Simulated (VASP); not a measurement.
# Mesh, vacuum, cutoff and functional for the (0 0 1) face of NbAs, part 3 of 6

How far does the level below the vacuum of the (0 0 1) face of NbAs depend on the numerical settings, and how far on the functional? The start is a cell from a database of measured crystal structures.

VASP 6.6.1, plane waves and PAW; the level of theory is named at each step.

So far, highest filled level below the vacuum (eV): step 2 (the base run) 4.01; step 3 (another mesh, mesh points along a 3, k-mesh 3×3×1) 4.35.

**7. Another vacuum, vacuum width 5**

Level of this step: PBE; plane waves and PAW (As, Nb_pv) (VASP).

Too little vacuum lets the faces of neighbouring images overlap, and too much only costs plane waves.

File INCAR:

```
SYSTEM = NbAs
PREC = Normal
ENCUT = 350
EDIFF = 1E-06
NELM = 120
ISMEAR = 0
SIGMA = 0.05
LREAL = .FALSE.
ALGO = Normal
GGA = PE
NBANDS = 40
LASPH = .TRUE.
LORBIT = 11
LWAVE = .FALSE.
LCHARG = .FALSE.
KPAR = 4
IDIPOL = 3
LDIPOL = .TRUE.
DIPOL = 0.5 0.5 0.5
LVHAR = .TRUE.
LVACPOTAV = .TRUE.
```

File POSCAR:

```
NbAs
1.0
    3.4517000000      0.0000000000      0.0000000000
    0.0000000000      3.4517000000      0.0000000000
    0.0000000000      0.0000000000     14.7411197849
As Nb
4 4
Direct
    0.0000000000      0.0000000000      0.1695936290
    0.5000000000      0.0000000000      0.3676789828
    0.5000000000      0.5000000000      0.5657643367
    0.0000000000      0.5000000000      0.7638496905
    0.5000000000      0.5000000000      0.2361503095
    0.0000000000      0.5000000000      0.4342356633
    0.0000000000      0.0000000000      0.6323210172
    0.5000000000      0.0000000000      0.8304063710
```

File KPOINTS:

```
Automatic mesh
0
Gamma
8 8 1
0 0 0
```

The projector-augmented-wave data sets are As and Nb_pv (PBE family, release 64).

On the command line:

```
> mpirun -np 4 vasp_std
```

What it wrote:

```text
[... set-up lines as in an earlier step ...]
 entering main loop
       N       E                     dE             d eps       ncg     rms          rms(c)
DAV:   1     0.584116427525E+03    0.58412E+03   -0.24776E+04  2200   0.116E+03
DAV:   2    -0.184704642692E+02   -0.60259E+03   -0.58452E+03  2528   0.586E+02
DAV:   3    -0.647219168427E+02   -0.46251E+02   -0.44389E+02  3264   0.148E+02
DAV:   4    -0.667579941061E+02   -0.20361E+01   -0.19432E+01  3080   0.296E+01
DAV:   5    -0.668547565732E+02   -0.96762E-01   -0.94303E-01  3320   0.627E+00    0.364E+01
DAV:   6    -0.127756814318E+03   -0.60902E+02   -0.37936E+02  3200   0.732E+01    0.393E+01
DAV:   7    -0.533183702258E+02    0.74438E+02   -0.30626E+02  3448   0.817E+01    0.240E+01
DAV:   8    -0.873263747276E+02   -0.34008E+02   -0.24775E+02  3056   0.694E+01    0.236E+01
DAV:   9    -0.638631298475E+02    0.23463E+02   -0.11912E+02  3336   0.683E+01    0.104E+01
DAV:  10    -0.648656082705E+02   -0.10025E+01   -0.33374E+01  3056   0.357E+01    0.115E+01
DAV:  11    -0.630054466087E+02    0.18602E+01   -0.53076E+00  3024   0.133E+01    0.814E+00
DAV:  12    -0.619283880733E+02    0.10771E+01   -0.68546E-01  3528   0.513E+00    0.484E+00
DAV:  13    -0.620116960064E+02   -0.83308E-01   -0.18768E-01  3112   0.249E+00    0.471E+00
DAV:  14    -0.616182163656E+02    0.39348E+00   -0.83147E-01  3216   0.594E+00    0.305E+00
DAV:  15    -0.618106354467E+02   -0.19242E+00   -0.76138E-01  3216   0.581E+00    0.290E+00
DAV:  16    -0.616818686881E+02    0.12877E+00   -0.18826E-01  2816   0.256E+00    0.241E+00
DAV:  17    -0.615967474115E+02    0.85121E-01   -0.19516E-02  3360   0.106E+00    0.200E+00
DAV:  18    -0.615053101192E+02    0.91437E-01   -0.31464E-02  3384   0.132E+00    0.108E+00
DAV:  19    -0.615118358875E+02   -0.65258E-02   -0.14398E-02  2768   0.761E-01    0.104E+00
DAV:  20    -0.614998783648E+02    0.11958E-01   -0.16810E-03  3248   0.404E-01    0.850E-01
DAV:  21    -0.614742051334E+02    0.25673E-01   -0.19360E-02  3248   0.133E+00    0.387E-01
DAV:  22    -0.614746051491E+02   -0.40002E-03   -0.34108E-03  2800   0.385E-01    0.385E-01
DAV:  23    -0.614754362873E+02   -0.83114E-03   -0.71660E-04  3352   0.199E-01    0.382E-01
DAV:  24    -0.614730676192E+02    0.23687E-02   -0.80533E-03  3040   0.518E-01    0.258E-01
DAV:  25    -0.614726213903E+02    0.44623E-03   -0.17263E-03  2976   0.251E-01    0.277E-01
DAV:  26    -0.614725832325E+02    0.38158E-04   -0.26257E-04  2840   0.939E-02    0.242E-01
DAV:  27    -0.614724912901E+02    0.91942E-04   -0.24573E-04  3056   0.959E-02    0.266E-01
DAV:  28    -0.614722636645E+02    0.22763E-03   -0.23367E-04  3136   0.954E-02    0.255E-01
DAV:  29    -0.614721866421E+02    0.77022E-04   -0.57741E-05  3296   0.466E-02    0.230E-01
DAV:  30    -0.614721664698E+02    0.20172E-04   -0.44288E-06  2400   0.150E-02    0.222E-01
DAV:  31    -0.614721215320E+02    0.44938E-04   -0.23182E-05  3112   0.270E-02    0.197E-01
DAV:  32    -0.614720374139E+02    0.84118E-04   -0.32024E-04  3136   0.131E-01    0.907E-02
DAV:  33    -0.614720288536E+02    0.85603E-05   -0.64213E-05  3144   0.561E-02    0.747E-02
DAV:  34    -0.614720197551E+02    0.90985E-05   -0.15010E-05  2632   0.217E-02    0.414E-02
DAV:  35    -0.614720159348E+02    0.38203E-05   -0.71013E-06  2520   0.194E-02    0.206E-02
DAV:  36    -0.614720155928E+02    0.34204E-06   -0.98043E-07  1528   0.884E-03
 -----------------------------------------------------------------------------
|                                                                             |
|           W    W    AA    RRRRR   N    N  II  N    N   GGGG   !!!           |
|           W    W   A  A   R    R  NN   N  II  NN   N  G    G  !!!           |
|           W    W  A    A  R    R  N N  N  II  N N  N  G       !!!           |
|           W WW W  AAAAAA  RRRRR   N  N N  II  N  N N  G  GGG   !            |
|           WW  WW  A    A  R   R   N   NN  II  N   NN  G    G                |
|           W    W  A    A  R    R  N    N  II  N    N   GGGG   !!!           |
|                                                                             |
|     The minimum charge density times volume of the cell along the axis      |
|     of the dipole correction is larger 1E-1, which could mean that your     |
|     workfunction is not accurate as there is no field free region in        |
|     your cell. Please consider either increasing the size of your cell      |
|     along the dipole correction (vacuum dimension) or perhaps               |
|     increasing the precision of your calculation.                           |
|                                                                             |
 -----------------------------------------------------------------------------

 [... a notice as in an earlier step ...]

   1 F= -.61472016E+02 E0= -.61469778E+02  d E =-.447524E-02
 -----------------------------------------------------------------------------
|                                                                             |
|           W    W    AA    RRRRR   N    N  II  N    N   GGGG   !!!           |
|           W    W   A  A   R    R  NN   N  II  NN   N  G    G  !!!           |
|           W    W  A    A  R    R  N N  N  II  N N  N  G       !!!           |
|           W WW W  AAAAAA  RRRRR   N  N N  II  N  N N  G  GGG   !            |
|           WW  WW  A    A  R   R   N   NN  II  N   NN  G    G                |
|           W    W  A    A  R    R  N    N  II  N    N   GGGG   !!!           |
|                                                                             |
|     The minimum charge density times volume of the cell along the axis      |
|     of the dipole correction is larger 1E-1, which could mean that your     |
|     workfunction is not accurate as there is no field free region in        |
|     your cell. Please consider either increasing the size of your cell      |
|     along the dipole correction (vacuum dimension) or perhaps               |
|     increasing the precision of your calculation.                           |
|                                                                             |
 -----------------------------------------------------------------------------

 [... a notice as in an earlier step ...]
```

Run time: 25 s. Hardware: 4 MPI ranks of Intel Xeon 6975P-C (Granite Rapids), shared host; peak memory 0.78 GiB; 87 s of CPU time.

From OUTCAR (step 7):

```text
   ENCUT  =  350.0 eV  25.72 Ry    5.07 a.u.   5.27  5.27 22.49*2*pi/ulx,y,z

   NELECT =      64.0000    total number of electrons

 dipolmoment           0.000000      0.000000     -0.123047 electrons x Angstroem

 E-fermi :   4.1923

 k-point     1 :       0.0000    0.0000    0.0000
  band No.  band energies     occupation
    ...
     29       3.1842      2.00000
     30       3.2279      2.00000
     31       3.9750      2.00000
     32       3.9833      2.00000
     33       4.1410      1.85322
     34       5.0197      0.00000
     35       5.2010      0.00000
     36       5.3839      0.00000
     37       5.5033      0.00000
     38       6.0984      0.00000
    ...

  Total       -0.4474182      0.7721596      1.9804213      0.0000000      0.0000000      0.0000000
  in kB       -4.0815742      7.0440288     18.0663996      0.0000000      0.0000000      0.0000000
  external PRESSURE =       7.0096181 kB  Pullay stress =       0.0000000 kB

 POSITION                                       TOTAL-FORCE (eV/Angst)
 -----------------------------------------------------------------------------------
      0.00000      0.00000      2.50000         0.000000      0.000000     -0.323954
      1.72585      0.00000      5.42000         0.000000      0.000000      0.225686
      1.72585      1.72585      8.34000         0.000000      0.000000      0.175956
      0.00000      1.72585     11.26000         0.000000      0.000000      1.082201
      1.72585      1.72585      3.48112         0.000000      0.000000     -0.273389
      0.00000      1.72585      6.40112         0.000000      0.000000     -0.059099
      0.00000      0.00000      9.32112         0.000000      0.000000     -0.011962
      1.72585      0.00000     12.24112         0.000000      0.000000     -0.815439
 -----------------------------------------------------------------------------------
    total drift:                               -0.000000      0.000000     -0.166779

  FREE ENERGIE OF THE ION-ELECTRON SYSTEM (eV)
  ---------------------------------------------------
  free  energy   TOTEN  =       -61.4720155928 eV

  energy  without entropy=      -61.4675403559  energy(sigma->0) =      -61.46977797

[... 3 parts as in an earlier step ...]

[... 13 further parts left out ...]
```

This step gave:

```yaml
electronic_cycles: 36
free_energy_toten: -61.4720 eV
energy_at_zero_smearing: -61.4698 eV
fermi_energy: 4.192 eV
dipole_moment: 0, 0, -0.1230 e·Å
```

Force by atom:

| atom | x (eV/Å) | y (eV/Å) | z (eV/Å) | size |
| --- | --- | --- | --- | --- |
| As1 | 0.00 | 0.00 | -0.32 | 0.32 |
| As2 | 0.00 | 0.00 | 0.23 | 0.23 |
| As3 | 0.00 | 0.00 | 0.18 | 0.18 |
| As4 | 0.00 | 0.00 | 1.08 | 1.08 |
| Nb5 | 0.00 | 0.00 | -0.27 | 0.27 |
| Nb6 | 0.00 | 0.00 | -0.06 | 0.06 |
| Nb7 | 0.00 | 0.00 | -0.01 | 0.01 |
| Nb8 | 0.00 | 0.00 | -0.82 | 0.82 |

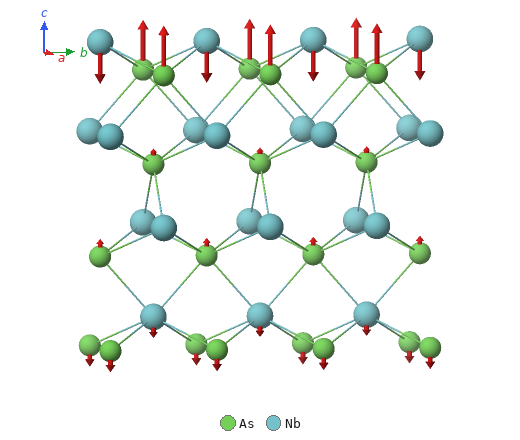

Force as arrows, the longest 1.08 eV/Å. 1×3×1 cells are drawn. Some periodic images of atoms are drawn too.

The program found no flat vacuum in this gap and printed no vacuum level, so no level below the vacuum can be given.

**8. Another vacuum, vacuum width 8**

INCAR is that of step 7.

File POSCAR:

```
NbAs
1.0
    3.4517000000      0.0000000000      0.0000000000
    0.0000000000      3.4517000000      0.0000000000
    0.0000000000      0.0000000000     17.7411197849
As Nb
4 4
Direct
    0.0000000000      0.0000000000      0.2254649114
    0.5000000000      0.0000000000      0.3900542926
    0.5000000000      0.5000000000      0.5546436739
    0.0000000000      0.5000000000      0.7192330552
    0.5000000000      0.5000000000      0.2807669448
    0.0000000000      0.5000000000      0.4453563261
    0.0000000000      0.0000000000      0.6099457074
    0.5000000000      0.0000000000      0.7745350886
```

KPOINTS is that of step 7.

On the command line:

```
> mpirun -np 4 vasp_std
```

What it wrote:

```text
[... set-up lines as in an earlier step ...]
 entering main loop
       N       E                     dE             d eps       ncg     rms          rms(c)
DAV:   1     0.560599697614E+03    0.56060E+03   -0.25369E+04  2368   0.112E+03
DAV:   2    -0.195234352422E+02   -0.58012E+03   -0.56063E+03  2592   0.561E+02
DAV:   3    -0.647989288622E+02   -0.45275E+02   -0.43509E+02  3224   0.141E+02
DAV:   4    -0.665229404294E+02   -0.17240E+01   -0.16878E+01  3024   0.266E+01
[...]
DAV:  28    -0.614597193126E+02    0.15574E-04   -0.21909E-05  2968   0.350E-02    0.325E-02
DAV:  29    -0.614597018473E+02    0.17465E-04   -0.26364E-05  3000   0.285E-02    0.309E-02
DAV:  30    -0.614597012533E+02    0.59396E-06   -0.20058E-06  1872   0.912E-03
 [... a notice as in an earlier step ...]

   1 F= -.61459701E+02 E0= -.61457091E+02  d E =-.522033E-02
 [... a notice as in an earlier step ...]
```

Run time: 26 s. Hardware: 4 MPI ranks; peak memory 0.87 GiB.

From OUTCAR (step 8):

```text
  Total       -0.3696024      0.6632339      2.1787729      0.0000000      0.0000000      0.0000000
  in kB       -2.8015495      5.0272466     16.5148807      0.0000000      0.0000000      0.0000000
  external PRESSURE =       6.2468593 kB  Pullay stress =       0.0000000 kB

 POSITION                                       TOTAL-FORCE (eV/Angst)
 -----------------------------------------------------------------------------------
      0.00000      0.00000      4.00000         0.000000      0.000000     -0.262764
      1.72585      0.00000      6.92000         0.000000      0.000000      0.199069
      1.72585      1.72585      9.84000         0.000000      0.000000      0.146743
      0.00000      1.72585     12.76000         0.000000      0.000000      1.055066
      1.72585      1.72585      4.98112         0.000000      0.000000     -0.262667
      0.00000      1.72585      7.90112         0.000000      0.000000     -0.062489
      0.00000      0.00000     10.82112         0.000000      0.000000     -0.006650
      1.72585      0.00000     13.74112         0.000000      0.000000     -0.806309
 -----------------------------------------------------------------------------------
    total drift:                                0.000000      0.000000     -0.006425

  FREE ENERGIE OF THE ION-ELECTRON SYSTEM (eV)
  ---------------------------------------------------
  free  energy   TOTEN  =       -61.4597012533 eV

  energy  without entropy=      -61.4544809263  energy(sigma->0) =      -61.45709109

[... 1 part as in an earlier step ...]

[... 2 further parts left out ...]
[key lines of the parts left out:]
E-fermi :   2.7283
```

The program found no flat vacuum in this gap and printed no vacuum level, so no level below the vacuum can be given.

**9. Another vacuum, vacuum width 24**

INCAR is that of step 8.

File POSCAR:

```
NbAs
1.0
    3.4517000000      0.0000000000      0.0000000000
    0.0000000000      3.4517000000      0.0000000000
    0.0000000000      0.0000000000     33.7411197849
As Nb
4 4
Direct
    0.0000000000      0.0000000000      0.3556491331
    0.5000000000      0.0000000000      0.4421904200
    0.5000000000      0.5000000000      0.5287317069
    0.0000000000      0.5000000000      0.6152729938
    0.5000000000      0.5000000000      0.3847270062
    0.0000000000      0.5000000000      0.4712682931
    0.0000000000      0.0000000000      0.5578095800
    0.5000000000      0.0000000000      0.6443508669
```

KPOINTS is that of step 8.

On the command line:

```
> mpirun -np 4 vasp_std
```

What it wrote:

```text
[... set-up lines as in an earlier step ...]
 entering main loop
       N       E                     dE             d eps       ncg     rms          rms(c)
DAV:   1     0.485379900044E+03    0.48538E+03   -0.25595E+04  2560   0.994E+02
DAV:   2    -0.248189540454E+02   -0.51020E+03   -0.49560E+03  2864   0.484E+02
DAV:   3    -0.653253812993E+02   -0.40506E+02   -0.39329E+02  3120   0.124E+02
DAV:   4    -0.666685874466E+02   -0.13432E+01   -0.13130E+01  3152   0.211E+01
[...]
DAV:  51    -0.614624173604E+02   -0.11707E-05   -0.28056E-07  1288   0.588E-03    0.225E-03
DAV:  52    -0.614624204409E+02   -0.30805E-05   -0.17173E-07  1320   0.390E-03    0.195E-03
DAV:  53    -0.614624210927E+02   -0.65179E-06   -0.11082E-07  1288   0.272E-03
 [... a notice as in an earlier step ...]

   1 F= -.61462421E+02 E0= -.61459800E+02  d E =-.524226E-02
```

Elapsed: 78 s, on 4 MPI ranks; peak memory 1.3 GiB; 4.6 min of CPU time.

From OUTCAR (step 9):

```text
  Total       -0.3476826      0.6837338      2.1684126      0.0000000      0.0000000      0.0000000
  in kB       -1.3856962      2.7250347      8.6422521      0.0000000      0.0000000      0.0000000
  external PRESSURE =       3.3271968 kB  Pullay stress =       0.0000000 kB

 POSITION                                       TOTAL-FORCE (eV/Angst)
 -----------------------------------------------------------------------------------
      0.00000      0.00000     12.00000         0.000000      0.000000     -0.263951
      1.72585      0.00000     14.92000         0.000000      0.000000      0.198069
      1.72585      1.72585     17.84000         0.000000      0.000000      0.145451
      0.00000      1.72585     20.76000         0.000000      0.000000      1.054205
      1.72585      1.72585     12.98112         0.000000      0.000000     -0.259585
      0.00000      1.72585     15.90112         0.000000      0.000000     -0.062183
      0.00000      0.00000     18.82112         0.000000      0.000000     -0.007513
      1.72585      0.00000     21.74112         0.000000      0.000000     -0.804492
 -----------------------------------------------------------------------------------
    total drift:                                0.000000      0.000000     -0.000032

  FREE ENERGIE OF THE ION-ELECTRON SYSTEM (eV)
  ---------------------------------------------------
  free  energy   TOTEN  =       -61.4624210927 eV

  energy  without entropy=      -61.4571788363  energy(sigma->0) =      -61.45979996

[... 1 part as in an earlier step ...]

[... 2 further parts left out ...]
[key lines of the parts left out:]
E-fermi :  -0.7017
```

Against the base run its depth below the vacuum changes by +0.02 eV and the energy by +0.1 meV an atom.

**10. The series together**

Times are for 4 MPI ranks of Intel Xeon 6975P-C (Granite Rapids), shared host. The runs compared:

| no. | vacuum width | electronic cycles | pressure (GPa) | time | memory (GiB) |
| --- | --- | --- | --- | --- | --- |
| 1 | 5 | 36 | 0.7010 | 25 s | 0.78 |
| 2 | 8 | 30 | 0.6247 | 26 s | 0.87 |
| 3 | 24 | 53 | 0.3327 | 78 s | 1.3 |

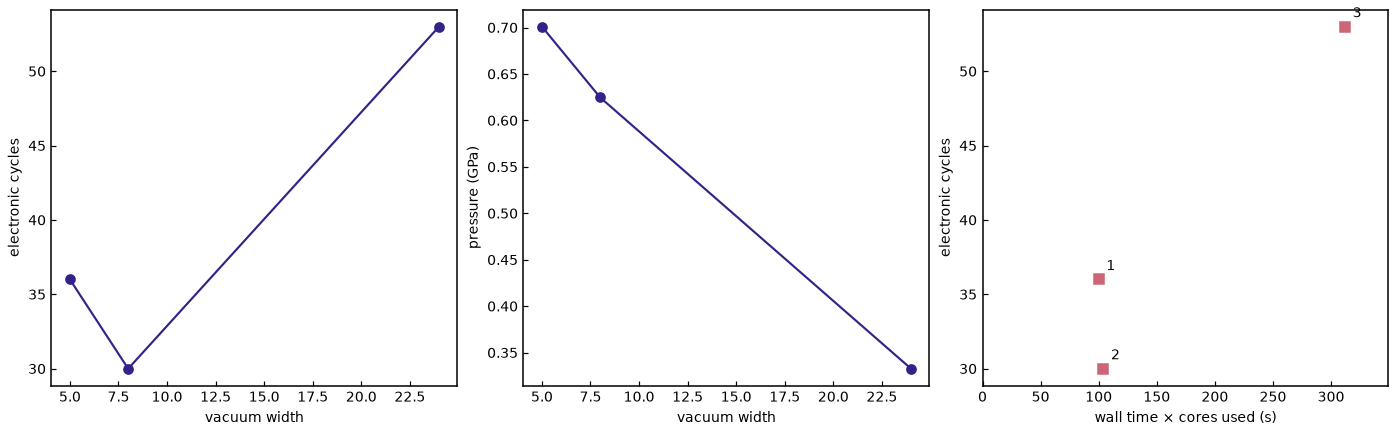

The series as plots; the last panel sets the first result against cost, with the runs numbered as in the table.

[end of part 3 of 6]

[Lines on the potential files, build, host, timing and source positions are cut from VASP's logs without a mark.]

[Logs are printed without paths, hosts, clocks, repeated set-up lines and the standing remarks that a program may print on its own settings, such as how far it seeks lower states.]

[Hosts, paths, dates, database ids (printed as entryN), source tags and the programs' standing remarks are cut or masked in the printed files.]

[Runs that stopped without an error message from VASP are left out.]

[In band tables of VASP the shares of atoms and orbitals are scaled to a sum of 1 inside the atoms' spheres.]
